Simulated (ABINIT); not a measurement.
# Al: Eliashberg function

Aluminum (Al, space group Fm3̄m, No. 225); a = 4.039 Å. Computed with PBE in ABINIT: phonons by linear response on 6 × 6 × 6 wavevectors, at the computed lattice constants.

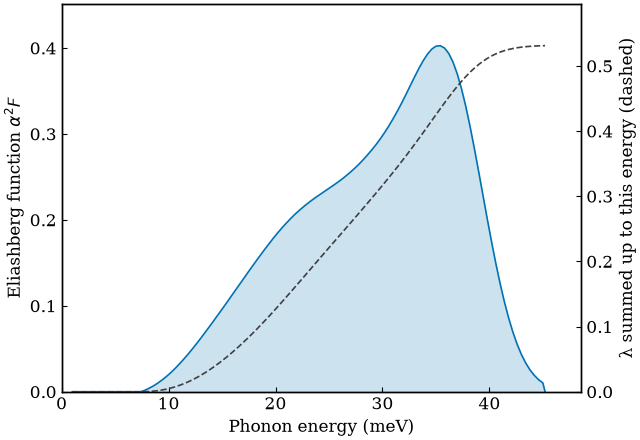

α²F counts the phonons at each energy, weighted by how strongly they scatter electrons at the Fermi level; λ is twice the integral of α²F(ω)/ω. The dashed line ends at λ = 0.53. Half of it comes from phonons under 27.4 meV, although α²F peaks at 35.4 meV: each phonon counts with one over its energy. The logarithmic mean of the phonon energies, weighted by the coupling, is 26.8 meV. With μ* = 0.1 for the Coulomb repulsion the Allen–Dynes formula turns these numbers into a superconducting transition near 5 K, an estimate that depends strongly on λ and μ*. The measured transition lies at 1.18 K.

Wall times in the study that this comes from, which may hold more runs than are used here (ABINIT, PBE, Al, 1 atom, cutoff 16 Ha), all on 4 MPI ranks of Intel Xeon Platinum 8375C at 2.90GHz (Ice Lake), shared host:

| run | k-mesh | q-mesh | wall time |
| --- | --- | --- | --- |
| single point | 12×12×12 | – | 2.5 s |
| phonons by linear response | 12×12×12 | 6×6×6 | 6.9 min |
| electron-phonon coupling | 24×24×24 | 6×6×6 | 72 s |

Each time is that of one step. Some steps read the files of earlier runs, which need not all be listed here.
